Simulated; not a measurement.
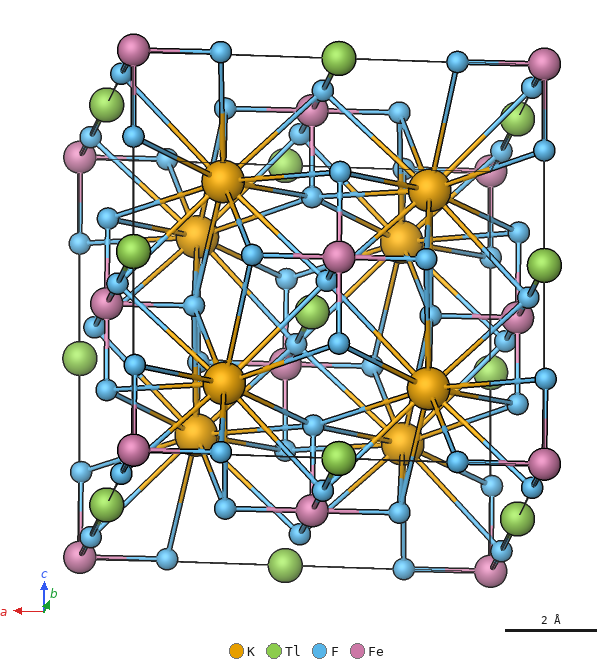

Ball-and-stick model, viewed from a general direction. The drawn cell (a repeat of the simulation cell) is outlined; an atom on or near a face, edge or corner is repeated at each equivalent position. Cell: a = 9.170 Å, b = 9.170 Å, c = 9.170 Å, α = 90.00°, β = 90.00°, γ = 90.00°.

What does the picture show?

It has the composition K2TlFeF6. All rotations and mirrors are lost; the group is P1. It is a distorted form of a face-centred cubic structure, space group Fm-3m (No. 225) within 0.25 Å: double perovskite (elpasolite, K₂NaAlF₆ type). Content of the cell: 8 K, 4 Tl, 4 Fe, 24 F (Z = 4).

Its origin is a structure listed in the Materials Project. The cell was then strained or its atoms displaced on purpose. It was set up as input for a calculation with the program.

The PBE single point behind this (10 atoms in its input) was stopped at its time limit after 4.2 min of wall time on 2 threads of Intel Xeon at 2.5 GHz (Skylake/Cascade Lake), with a peak memory of 1.6 GiB. The host was shared with other jobs. The program was a development build.
